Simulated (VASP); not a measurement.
## Molecular dynamics of MgO (part 1 of 5)

- system: MgO (Fm-3m, 16 atoms in the cell)
- method: Kohn-Sham DFT of a periodic cell, LDA, VASP PAW LDA potentials, recommended, no spin polarisation (VASP 6.6.1)

The structure derives from an entry of the Crystallography Open Database. It belongs to a series of runs on one base structure; here: dynamics from the start.

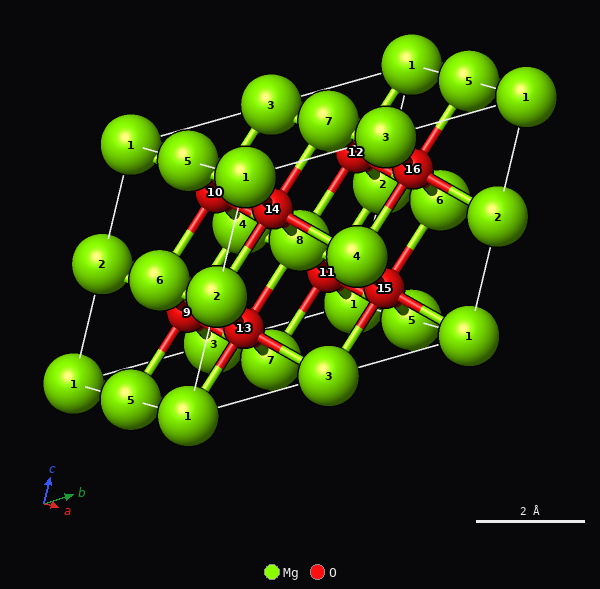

Figure 1. The starting structure (ball-and-stick view of the cell of the calculation, seen slightly off an axis; atoms are numbered from 1 in the order of the input). An atom can appear more than once, as a periodic image. Near neighbours in the periodic cell (some may lie outside the picture): Mg has 6 O at 1.95 Å; O has 6 Mg at 1.95 Å.

### INCAR
```
SYSTEM = MgO
  ALGO = Fast
  ANDERSEN_PROB = 0.0
  EDIFF = 1E-5
  ENCUT = 520
  GGA = CA
  IBRION = 0
  ISIF = 2
  ISMEAR = -1
  ISYM = 0
  LASPH = .TRUE.
  LCHARG = .FALSE.
  LREAL = Auto
  LWAVE = .FALSE.
  MDALGO = 1
  NBANDS = 46
  NELM = 100
  NELMIN = 4
  NSW = 40
  POTIM = 1.0
  PREC = Accurate
  RANDOM_SEED = 892234 0 0
  SIGMA = 0.05
  TEBEG = 2400.0
  TEEND = 2400.0
```

### KPOINTS
```
k-points
0
G
  2 2 2
  0 0 0
```

### POSCAR
```
MgO
1.0
    0.0000000000      3.8950000000      3.8950000000
    3.8950000000      0.0000000000      3.8950000000
    3.8950000000      3.8950000000      0.0000000000
Mg O
8 8
Direct
    0.0000000000      0.0000000000      0.0000000000
    0.0000000000      0.0000000000      0.5000000000
    0.0000000000      0.5000000000      0.0000000000
    0.0000000000      0.5000000000      0.5000000000
    0.5000000000      0.0000000000      0.0000000000
    0.5000000000      0.0000000000      0.5000000000
    0.5000000000      0.5000000000      0.0000000000
    0.5000000000      0.5000000000      0.5000000000
    0.2500000000      0.2500000000      0.2500000000
    0.2500000000      0.2500000000      0.7500000000
    0.2500000000      0.7500000000      0.2500000000
    0.2500000000      0.7500000000      0.7500000000
    0.7500000000      0.2500000000      0.2500000000
    0.7500000000      0.2500000000      0.7500000000
    0.7500000000      0.7500000000      0.2500000000
    0.7500000000      0.7500000000      0.7500000000
```

Run on 1 thread of Intel Xeon (Granite Rapids), 360 GiB of memory available, shared host.

Launched with:
```bash
cat potpaw_LDA.64/Mg/POTCAR potpaw_LDA.64/O/POTCAR > POTCAR
mpirun -np 1 vasp_std > vasp.out
```

### OSZICAR
```
N       E                     dE             d eps       ncg     rms          rms(c)
DAV:   1     0.295838544854E+03    0.29584E+03   -0.33823E+04   784   0.131E+03
DAV:   2    -0.102427511345E+03   -0.39827E+03   -0.38719E+03   930   0.292E+02
DAV:   3    -0.118211945827E+03   -0.15784E+02   -0.15735E+02   936   0.571E+01
DAV:   4    -0.118298421858E+03   -0.86476E-01   -0.86434E-01   876   0.476E+00
DAV:   5    -0.118298879356E+03   -0.45750E-03   -0.45738E-03   914   0.341E-01    0.214E+01
RMM:   6    -0.104615554981E+03    0.13683E+02   -0.42771E+01   736   0.266E+01    0.552E+00
RMM:   7    -0.104409315991E+03    0.20624E+00   -0.24554E+00   736   0.608E+00    0.380E+00
RMM:   8    -0.104228648870E+03    0.18067E+00   -0.26028E-01   736   0.338E+00    0.603E-01
RMM:   9    -0.104219845025E+03    0.88038E-02   -0.21514E-02   736   0.664E-01    0.290E-01
RMM:  10    -0.104220264843E+03   -0.41982E-03   -0.26028E-02   736   0.667E-01    0.236E-01
RMM:  11    -0.104219047696E+03    0.12171E-02   -0.31971E-03   736   0.247E-01    0.529E-02
RMM:  12    -0.104219048135E+03   -0.43925E-06   -0.62726E-04   736   0.120E-01    0.112E-02
RMM:  13    -0.104219047258E+03    0.87716E-06   -0.32726E-05   613   0.286E-02
      1 T=  2400. E= -.99565659E+02 F= -.10421905E+03 E0= -.10421905E+03  EK= 0.46534E+01 SP= 0.00E+00 SK= 0.00E+00
       N       E                     dE             d eps       ncg     rms          rms(c)
DAV:   1    -0.104140378738E+03    0.78669E-01   -0.17042E+01   736   0.211E+01    0.554E-01
RMM:   2    -0.104161988440E+03   -0.21610E-01   -0.33422E-01   736   0.294E+00    0.333E-01
RMM:   3    -0.104158787437E+03    0.32010E-02   -0.18247E-02   736   0.764E-01    0.193E-01
RMM:   4    -0.104157783740E+03    0.10037E-02   -0.47250E-03   736   0.328E-01    0.404E-02
RMM:   5    -0.104157787260E+03   -0.35207E-05   -0.25092E-04   736   0.925E-02    0.228E-02
RMM:   6    -0.104157783396E+03    0.38645E-05   -0.50460E-05   689   0.351E-02
      2 T=  2368. E= -.99565502E+02 F= -.10415778E+03 E0= -.10415778E+03  EK= 0.45923E+01 SP= 0.00E+00 SK= 0.00E+00
       N       E                     dE             d eps       ncg     rms          rms(c)
DAV:   1    -0.103968127528E+03    0.18966E+00   -0.11469E-01   944   0.473E+00    0.159E-01
RMM:   2    -0.103976087664E+03   -0.79601E-02   -0.84109E-02   736   0.125E+00    0.115E-01
RMM:   3    -0.103976302969E+03   -0.21531E-03   -0.52097E-03   736   0.309E-01    0.870E-02
RMM:   4    -0.103976230380E+03    0.72590E-04   -0.88719E-04   736   0.112E-01    0.349E-02
RMM:   5    -0.103976230102E+03    0.27777E-06   -0.14104E-04   668   0.449E-02    0.187E-02
RMM:   6    -0.103976230055E+03    0.46896E-07   -0.27686E-05   527   0.180E-02
      3 T=  2275. E= -.99564864E+02 F= -.10397623E+03 E0= -.10397623E+03  EK= 0.44114E+01 SP= 0.00E+00 SK= 0.00E+00
       N       E                     dE             d eps       ncg     rms          rms(c)
DAV:   1    -0.103676373208E+03    0.29986E+00   -0.27091E-01   992   0.487E+00    0.163E-01
RMM:   2    -0.103683381956E+03   -0.70087E-02   -0.72461E-02   736   0.134E+00    0.798E-02
RMM:   3    -0.103683468427E+03   -0.86471E-04   -0.32205E-03   736   0.292E-01    0.635E-02
RMM:   4    -0.103683446599E+03    0.21827E-04   -0.52268E-04   736   0.997E-02    0.253E-02
RMM:   5    -0.103683450569E+03   -0.39694E-05   -0.62942E-05   607   0.325E-02
      4 T=  2125. E= -.99564033E+02 F= -.10368345E+03 E0= -.10368345E+03  EK= 0.41194E+01 SP= 0.00E+00 SK= 0.00E+00
       N       E                     dE             d eps       ncg     rms          rms(c)
DAV:   1    -0.103289206862E+03    0.39424E+00   -0.19482E-01   936   0.423E+00    0.107E-01
RMM:   2    -0.103295043803E+03   -0.58369E-02   -0.59414E-02   736   0.113E+00    0.661E-02
RMM:   3    -0.103295261866E+03   -0.21806E-03   -0.34697E-03   736   0.265E-01    0.523E-02
RMM:   4    -0.103295274229E+03   -0.12363E-04   -0.58753E-04   735   0.925E-02    0.236E-02
RMM:   5    -0.103295280272E+03   -0.60432E-05   -0.91137E-05   613   0.348E-02
      5 T=  1925. E= -.99562755E+02 F= -.10329528E+03 E0= -.10329528E+03  EK= 0.37325E+01 SP= 0.00E+00 SK= 0.00E+00
       N       E                     dE             d eps       ncg     rms          rms(c)
DAV:   1    -0.102830160010E+03    0.46511E+00   -0.69780E-02   952   0.371E+00    0.980E-02
RMM:   2    -0.102834452103E+03   -0.42921E-02   -0.44218E-02   736   0.947E-01    0.584E-02
RMM:   3    -0.102834631792E+03   -0.17969E-03   -0.27157E-03   736   0.219E-01    0.463E-02
RMM:   4    -0.102834640258E+03   -0.84655E-05   -0.47390E-04   733   0.758E-02    0.232E-02
RMM:   5    -0.102834644494E+03   -0.42360E-05   -0.80746E-05   587   0.301E-02
      6 T=  1688. E= -.99561095E+02 F= -.10283464E+03 E0= -.10283464E+03  EK= 0.32735E+01 SP= 0.00E+00 SK= 0.00E+00
       N       E                     dE             d eps       ncg     rms          rms(c)
DAV:   1    -0.102328675223E+03    0.50597E+00   -0.48640E-02  1032   0.328E+00    0.631E-02
RMM:   2    -0.102330979875E+03   -0.23047E-02   -0.23429E-02   736   0.763E-01    0.489E-02
RMM:   3    -0.102331056507E+03   -0.76632E-04   -0.13155E-03   736   0.167E-01    0.410E-02
RMM:   4    -0.102331050952E+03    0.55549E-05   -0.22593E-04   713   0.579E-02    0.212E-02
RMM:   5    -0.102331051310E+03   -0.35787E-06   -0.39901E-05   558   0.238E-02
      7 T=  1430. E= -.99559087E+02 F= -.10233105E+03 E0= -.10233105E+03  EK= 0.27720E+01 SP= 0.00E+00 SK= 0.00E+00
       N       E                     dE             d eps       ncg     rms          rms(c)
DAV:   1    -0.101817866475E+03    0.51318E+00   -0.25989E-02  1016   0.289E+00    0.711E-02
RMM:   2    -0.101819537368E+03   -0.16709E-02   -0.17403E-02   736   0.655E-01    0.398E-02
RMM:   3    -0.101819593774E+03   -0.56406E-04   -0.97951E-04   736   0.142E-01    0.312E-02
RMM:   4    -0.101819591260E+03    0.25134E-05   -0.17392E-04   703   0.502E-02    0.127E-02
RMM:   5    -0.101819592975E+03   -0.17147E-05   -0.28467E-05   530   0.192E-02
      8 T=  1167. E= -.99556807E+02 F= -.10181959E+03 E0= -.10181959E+03  EK= 0.22628E+01 SP= 0.00E+00 SK= 0.00E+00
       N       E                     dE             d eps       ncg     rms          rms(c)
DAV:   1    -0.101337351387E+03    0.48224E+00   -0.21547E-02  1034   0.246E+00    0.500E-02
RMM:   2    -0.101338368729E+03   -0.10173E-02   -0.10508E-02   736   0.529E-01    0.362E-02
RMM:   3    -0.101338389697E+03   -0.20968E-04   -0.49471E-04   735   0.107E-01    0.305E-02
RMM:   4    -0.101338380649E+03    0.90478E-05   -0.83784E-05   653   0.372E-02
      9 T=   920. E= -.99554474E+02 F= -.10133838E+03 E0= -.10133838E+03  EK= 0.17839E+01 SP= 0.00E+00 SK= 0.00E+00
       N       E                     dE             d eps       ncg     rms          rms(c)
DAV:   1    -0.100924115616E+03    0.41427E+00   -0.98543E-03  1018   0.202E+00    0.312E-02
RMM:   2    -0.100924731832E+03   -0.61622E-03   -0.63386E-03   736   0.411E-01    0.324E-02
RMM:   3    -0.100924750100E+03   -0.18268E-04   -0.33683E-04   715   0.834E-02    0.277E-02
RMM:   4    -0.100924744138E+03    0.59614E-05   -0.67129E-05   614   0.320E-02
     10 T=   708. E= -.99552441E+02 F= -.10092474E+03 E0= -.10092474E+03  EK= 0.13723E+01 SP= 0.00E+00 SK= 0.00E+00
       N       E                     dE             d eps       ncg     rms          rms(c)
DAV:   1    -0.100610158461E+03    0.31459E+00   -0.72170E-03  1062   0.163E+00    0.402E-02
RMM:   2    -0.100610557038E+03   -0.39858E-03   -0.43452E-03   736   0.326E-01    0.231E-02
RMM:   3    -0.100610570263E+03   -0.13225E-04   -0.24258E-04   702   0.677E-02    0.186E-02
RMM:   4    -0.100610567625E+03    0.26384E-05   -0.46147E-05   555   0.254E-02
     11 T=   546. E= -.99551029E+02 F= -.10061057E+03 E0= -.10061057E+03  EK= 0.10595E+01 SP= 0.00E+00 SK= 0.00E+00
       N       E                     dE             d eps       ncg     rms          rms(c)
DAV:   1    -0.100417310392E+03    0.19326E+00   -0.42094E-03   982   0.136E+00    0.193E-02
RMM:   2    -0.100417521359E+03   -0.21097E-03   -0.21368E-03   736   0.237E-01    0.161E-02
RMM:   3    -0.100417528150E+03   -0.67907E-05   -0.11972E-04   661   0.489E-02    0.142E-02
RMM:   4    -0.100417526479E+03    0.16711E-05   -0.20381E-05   512   0.163E-02
     12 T=   447. E= -.99550475E+02 F= -.10041753E+03 E0= -.10041753E+03  EK= 0.86705E+00 SP= 0.00E+00 SK= 0.00E+00
       N       E                     dE             d eps       ncg     rms          rms(c)
DAV:   1    -0.100353744090E+03    0.63784E-01   -0.20612E-03  1012   0.128E+00    0.129E-02
RMM:   2    -0.100353874274E+03   -0.13018E-03   -0.13137E-03   736   0.192E-01    0.123E-02
RMM:   3    -0.100353878949E+03   -0.46748E-05   -0.71274E-05   625   0.391E-02    0.108E-02
RMM:   4    -0.100353878259E+03    0.68916E-06   -0.11019E-05   494   0.123E-02
     13 T=   414. E= -.99550846E+02 F= -.10035388E+03 E0= -.10035388E+03  EK= 0.80303E+00 SP= 0.00E+00 SK= 0.00E+00
       N       E                     dE             d eps       ncg     rms          rms(c)
DAV:   1    -0.100413528482E+03   -0.59650E-01   -0.13936E-03   970   0.140E+00    0.196E-02
RMM:   2    -0.100413650463E+03   -0.12198E-03   -0.12942E-03   735   0.195E-01    0.133E-02
RMM:   3    -0.100413653343E+03   -0.28800E-05   -0.57296E-05   627   0.377E-02    0.105E-02
RMM:   4    -0.100413652134E+03    0.12089E-05   -0.10394E-05   488   0.134E-02
     14 T=   444. E= -.99552031E+02 F= -.10041365E+03 E0= -.10041365E+03  EK= 0.86162E+00 SP= 0.00E+00 SK= 0.00E+00
       N       E                     dE             d eps       ncg     rms          rms(c)
DAV:   1    -0.100578058689E+03   -0.16441E+00   -0.12512E-03  1032   0.165E+00    0.257E-02
RMM:   2    -0.100578231877E+03   -0.17319E-03   -0.18583E-03   736   0.231E-01    0.180E-02
RMM:   3    -0.100578232968E+03   -0.10909E-05   -0.62767E-05   650   0.419E-02    0.146E-02
RMM:   4    -0.100578229865E+03    0.31035E-05   -0.93248E-06   480   0.132E-02
     15 T=   528. E= -.99553754E+02 F= -.10057823E+03 E0= -.10057823E+03  EK= 0.10245E+01 SP= 0.00E+00 SK= 0.00E+00
       N       E                     dE             d eps       ncg     rms          rms(c)
DAV:   1    -0.100819904851E+03   -0.24167E+00   -0.16286E-03  1088   0.197E+00    0.237E-02
RMM:   2    -0.100820144549E+03   -0.23970E-03   -0.24963E-03   736   0.271E-01    0.216E-02
RMM:   3    -0.100820147153E+03   -0.26046E-05   -0.87581E-05   668   0.492E-02    0.182E-02
RMM:   4    -0.100820142515E+03    0.46382E-05   -0.14889E-05   493   0.163E-02
     16 T=   652. E= -.99555717E+02 F= -.10082014E+03 E0= -.10082014E+03  EK= 0.12644E+01 SP= 0.00E+00 SK= 0.00E+00
       N       E                     dE             d eps       ncg     rms          rms(c)
DAV:   1    -0.101107242218E+03   -0.28710E+00   -0.17818E-03  1146   0.231E+00    0.341E-02
RMM:   2    -0.101107552085E+03   -0.30987E-03   -0.33455E-03   736   0.316E-01    0.248E-02
RMM:   3    -0.101107553903E+03   -0.18180E-05   -0.10837E-04   684   0.560E-02    0.202E-02
RMM:   4    -0.101107547462E+03    0.64415E-05   -0.20680E-05   520   0.197E-02
     17 T=   799. E= -.99557666E+02 F= -.10110755E+03 E0= -.10110755E+03  EK= 0.15499E+01 SP= 0.00E+00 SK= 0.00E+00
       N       E                     dE             d eps       ncg     rms          rms(c)
DAV:   1    -0.101408052037E+03   -0.30050E+00   -0.16752E-03  1130   0.262E+00    0.353E-02
RMM:   2    -0.101408435104E+03   -0.38307E-03   -0.40701E-03   736   0.347E-01    0.277E-02
RMM:   3    -0.101408437910E+03   -0.28058E-05   -0.14353E-04   690   0.624E-02    0.229E-02
RMM:   4    -0.101408430388E+03    0.75227E-05   -0.22141E-05   519   0.200E-02
     18 T=   954. E= -.99559412E+02 F= -.10140843E+03 E0= -.10140843E+03  EK= 0.18490E+01 SP= 0.00E+00 SK= 0.00E+00
       N       E                     dE             d eps       ncg     rms          rms(c)
DAV:   1    -0.101693624527E+03   -0.28519E+00   -0.26069E-03  1226   0.288E+00    0.250E-02
RMM:   2    -0.101693999958E+03   -0.37543E-03   -0.38307E-03   736   0.348E-01    0.252E-02
RMM:   3    -0.101694005183E+03   -0.52241E-05   -0.12980E-04   691   0.628E-02    0.217E-02
RMM:   4    -0.101693999445E+03    0.57376E-05   -0.16994E-05   503   0.179E-02
     19 T=  1100. E= -.99560818E+02 F= -.10169400E+03 E0= -.10169400E+03  EK= 0.21332E+01 SP= 0.00E+00 SK= 0.00E+00
       N       E                     dE             d eps       ncg     rms          rms(c)
DAV:   1    -0.101940678381E+03   -0.24667E+00   -0.26837E-03  1264   0.309E+00    0.316E-02
RMM:   2    -0.101941056064E+03   -0.37768E-03   -0.39524E-03   736   0.353E-01    0.245E-02
RMM:   3    -0.101941062423E+03   -0.63591E-05   -0.14780E-04   695   0.653E-02    0.200E-02
RMM:   4    -0.101941056720E+03    0.57023E-05   -0.23156E-05   522   0.207E-02
     20 T=  1227. E= -.99561849E+02 F= -.10194106E+03 E0= -.10194106E+03  EK= 0.23792E+01 SP= 0.00E+00 SK= 0.00E+00
       N       E                     dE             d eps       ncg     rms          rms(c)
DAV:   1    -0.102132545561E+03   -0.19148E+00   -0.30394E-03  1320   0.326E+00    0.294E-02
RMM:   2    -0.102132955103E+03   -0.40954E-03   -0.42228E-03   736   0.348E-01    0.233E-02
RMM:   3    -0.102132965372E+03   -0.10269E-04   -0.18537E-04   693   0.676E-02    0.191E-02
RMM:   4    -0.102132961671E+03    0.37011E-05   -0.25487E-05   520   0.198E-02
     21 T=  1326. E= -.99562482E+02 F= -.10213296E+03 E0= -.10213296E+03  EK= 0.25705E+01 SP= 0.00E+00 SK= 0.00E+00
       N       E                     dE             d eps       ncg     rms          rms(c)
DAV:   1    -0.102259418968E+03   -0.12645E+00   -0.32192E-03  1332   0.337E+00    0.176E-02
RMM:   2    -0.102259896145E+03   -0.47718E-03   -0.47547E-03   736   0.346E-01    0.217E-02
RMM:   3    -0.102259917757E+03   -0.21612E-04   -0.26118E-04   701   0.734E-02    0.186E-02
RMM:   4    -0.102259917198E+03    0.55891E-06   -0.36226E-05   534   0.213E-02
     22 T=  1391. E= -.99562744E+02 F= -.10225992E+03 E0= -.10225992E+03  EK= 0.26972E+01 SP= 0.00E+00 SK= 0.00E+00
       N       E                     dE             d eps       ncg     rms          rms(c)
DAV:   1    -0.102318385078E+03   -0.58467E-01   -0.54767E-03  1272   0.343E+00    0.248E-02
RMM:   2    -0.102318793926E+03   -0.40885E-03   -0.41597E-03   736   0.359E-01    0.185E-02
RMM:   3    -0.102318808646E+03   -0.14720E-04   -0.18602E-04   703   0.705E-02    0.140E-02
RMM:   4    -0.102318807322E+03    0.13235E-05   -0.25195E-05   540   0.212E-02
     23 T=  1421. E= -.99562666E+02 F= -.10231881E+03 E0= -.10231881E+03  EK= 0.27561E+01 SP= 0.00E+00 SK= 0.00E+00
```

Time and hardware: the LDA dynamics run behind this (16 atoms in its input) needed 13 min of wall time on one MPI rank of Intel Xeon 6975P-C (Granite Rapids). The machine was shared, so the time is rough.
